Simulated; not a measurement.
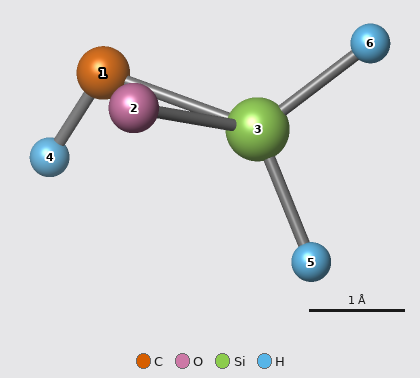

*The input geometry (ball-and-stick view, seen at an oblique angle; atoms are numbered from 1 in the order of the input).*

CH3OSi (charge −1): single-point calculation

System: CH3OSi, charge −1.
Method: RKS wB97M-V/def2-TZVPPD.

The geometry is a minimum found at another level. The geometry comes from this level: PBE0-D4/def2-TZVPD.

## What the program printed
```
Functional definition: wB97M-V
  name "wB97M-V"
  cite "Mardirossian & Head-Gordon, J. Chem. Phys. 144, 214110 (2016) doi:10.1063/1.4952647"
  cite "Becke, J. Chem. Phys. 107, 8554 (1997) doi:10.1063/1.475007"
  cite "Vydrov & Van Voorhis, J. Chem. Phys. 133, 244103 (2010) doi:10.1063/1.3521275"
  # Of w^i u^j: cxij and so on, Table III.
  parameter omega = 0.3/bohr
  parameter cx = 0.15
  parameter cx01 = 1.007
  parameter cx10 = 0.259
  parameter css00 = 0.443
  parameter css04 = -1.437
  parameter css10 = -4.535
  parameter css20 = -3.390
  parameter css43 = 4.278
  parameter cos00 = 1.000
  parameter cos10 = 1.358
  parameter cos20 = 2.924
  parameter cos21 = -8.812
  parameter cos60 = -1.390
  parameter cos61 = 9.142
  parameter b = 6.0
  parameter c = 0.01
  gx(w, u) = 1 - cx + cx01*u + cx10*w
  gss(w, u) = css00 + css04*u^4 + css10*w + css20*w^2 + css43*w^4*u^3
  gos(w, u) = cos00 + cos10*w + (cos20 + cos21*u)*w^2 + (cos60 + cos61*u)*w^6
  exchange = spin_sum(e_x_unif_sr(omega)*gx(b97_w, b97_u_x)) + cx*exact_x_sr(omega) + exact_x_lr(omega)
  correlation = spin_sum(e_c_pw_mod_same_spin*gss(b97_w, b97_u_same))
      + integral(e_c_pw_mod_opposite_spin*gos(b97_w_opposite, b97_u_opposite)) + vv10(b, c)
845 factors; their error is unknown
247 factors; integrals over basis functions are off by at most 2.5e-5 eV
mean field evaluation 1: about -11007.2394 eV, gradient 2.0e1 eV
mean field evaluation 2: about -11007.7264 eV, gradient 1.7e1 eV
mean field evaluation 4: about -11008.4370 eV, gradient 8.8e-1 eV
mean field evaluation 8: about -11008.4494 eV, gradient 3.8e-2 eV
mean field evaluation 16: about -11008.4514 eV, gradient 1.7e-4 eV
mean field -11008.45142723 eV, -404.5531281542 hartree, gradient 6.4e-5 eV, S^2 0.000000; 0 other end points of the search recorded, 0 dependent functions left out
reference -11008.45148290 eV, -404.5531302002 hartree; 16, 16 occupied and 160, 160 virtual orbitals, 845 factors
Total energy: -11008.45148290 eV, -404.5531302002 hartree
```

This output came from the following input.

## The input
```yaml
crystal:
  periodic: [false, false, false]
  atoms:
    - {symbol: C, position_ang: [-1.103569, -0.709792, 0.156836]}
    - {symbol: O, position_ang: [0.427750, -1.201265, 0.068516]}
    - {symbol: Si, position_ang: [0.296366, 0.441439, 0.179275]}
    - {symbol: H, position_ang: [-1.452525, -0.775420, -0.898277]}
    - {symbol: H, position_ang: [1.021458, 1.149372, -0.941004]}
    - {symbol: H, position_ang: [0.810530, 1.095666, 1.434654]}
basis:
  gaussian: {orbitals: "def2-TZVPPD.json"}
total_charge: -1
hamiltonian: {xc: {name: wB97M-V}}
```

Command:
```bash
dft run in.yaml --threads 2 --pin off --events-out ev --progress --plain --max-ram 4352MiB
```

## Results in brief

```json
{"quantity": "outcome", "value": "converged"}
{"quantity": "total energy", "value": "−11008.4515 eV"}
{"quantity": "SCF solution under orbital rotations", "value": "stable"}
{"quantity": "hardware", "value": "2 threads of Arm Neoverse V1, 23 GiB of memory available, shared host"}
{"quantity": "wall time", "value": "7.5 s (CPU time 14 s)"}
{"quantity": "peak memory", "value": "0.41 GiB"}
```
